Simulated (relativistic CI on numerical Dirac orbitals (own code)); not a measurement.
**In⁹⁺: relativistic CI calculation**

System: In⁹⁺.
Method: Dirac-Coulomb-Breit CI, KLI orbitals optimised for each configuration, model QED (radiative potential, 1s self-energy scaled to tabulated hydrogen-like ionisation energies) (relativistic CI on numerical Dirac orbitals, in-house).

## Input
```
atom In  Z=49  charge=9  electrons=40
nucleus A=115  rms_radius_fm=4.6156
hamiltonian dirac-coulomb  breit=on  qed=on  c_scale=1
orbitals kli  potential=per-configuration
slater_scale 1
correlation none
mixing on
configurations
  [Kr] 4d4
  [Ar] 3d10 4s2 4p5 4d5
  [Kr] 4d3 4f
end
```

Launched within a batch (the task file carries these settings):
```bash
python <driver script> task.json out
```

The program writes its results to a structured record and prints no log; tables and figures of this report are taken from that record.

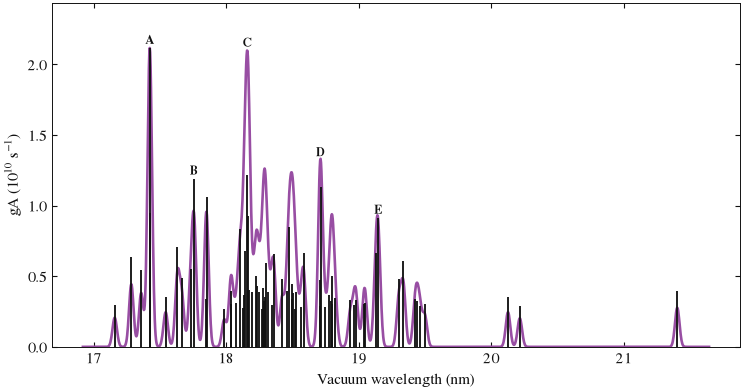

Fig. 1: The stronger electric dipole lines (weighted rates gA) for In⁹⁺ (indium, Z = 49). The envelope is a Gaussian of full width 0.04 nm, scaled to the tallest stick. A: 4p⁵ 4d⁵ J = 5 (odd, mixed, level 198) → 4p⁶ 4d⁴ ⁵D₄, 17.42 nm, gA = 2.1×10¹⁰ s⁻¹; B: 4p⁶ 4d³ 4f J = 3 (odd, mixed, level 157) → 4p⁶ 4d⁴ ⁵D₃, 17.76 nm, gA = 1.2×10¹⁰ s⁻¹; C: 4p⁶ 4d³ 4f J = 5 (odd, mixed, level 189) → 4p⁶ 4d⁴ ³H₄, 18.16 nm, gA = 1.2×10¹⁰ s⁻¹; D: 4p⁵ 4d⁵ J = 4 (odd, mixed, level 88) → 4p⁶ 4d⁴ ⁵D₃, 18.71 nm, gA = 1.1×10¹⁰ s⁻¹; E: 4p⁶ 4d³ 4f J = 5 (odd, mixed, level 189) → 4p⁶ 4d⁴ ¹G₄, 19.15 nm, gA = 9.1×10⁹ s⁻¹. The strongest, A, lies in the extreme ultraviolet region.

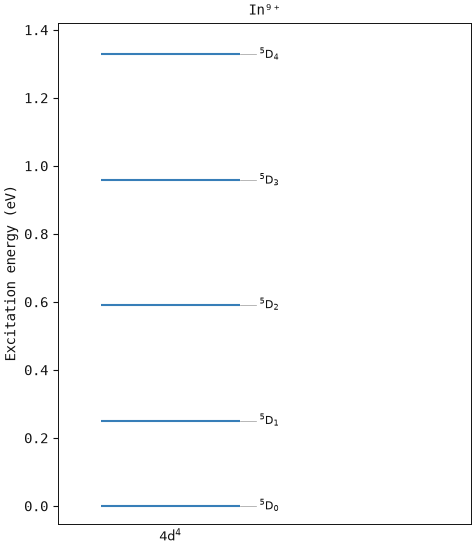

Fig. 2: Level diagram of In⁹⁺. The lowest level is 4d⁴ ⁵D₀. The first excited level, 4d⁴ ⁵D₁, lies at 0.251 eV. The ground term spreads over 1.33 eV in the order J = 0, 1, 2, 3, 4, a normal multiplet. All levels drawn have even parity, so no electric dipole line joins them. The levels are close to LS coupling (mean leading weight 95 % in LS and 55 % in jj).

| Configuration | Level | E (eV) | Landé g | Lifetime (s; – stable or not computed) |
| --- | --- | --- | --- | --- |
| 4d⁴ | ⁵D₀ | 0 | – | – |
| 4d⁴ | ⁵D₁ | 0.2511 | 1.499 | 2.4×10⁰ |
| 4d⁴ | ⁵D₂ | 0.5916 | 1.495 | 8.9×10⁻¹ |
| 4d⁴ | ⁵D₃ | 0.9579 | 1.491 | 8.7×10⁻¹ |
| 4d⁴ | ⁵D₄ | 1.328 | 1.484 | 1.4×10⁰ |

## Summary

- outcome: converged
- lowest level: 4p⁶ 4d⁴ ⁵D₀
- first excited level: 4p⁶ 4d⁴ ⁵D₁, 2,025 cm⁻¹
- levels computed: 454
- SCF iterations: 25
- hardware: 1 thread of Intel Xeon (Granite Rapids), 64 GiB of memory available, shared host

## Remarks

Limits: only a limited list of configurations is included, so lower levels can be missing; only lines among the lowest 200 of 454 levels are drawn, so those from 4p⁵ 4d⁵ and 4p⁶ 4d³ 4f are incomplete.

Timing: the run behind this took 0.46 s of wall time on one thread of Intel Xeon 6975P-C (Granite Rapids). The machine was shared, so the time is rough.
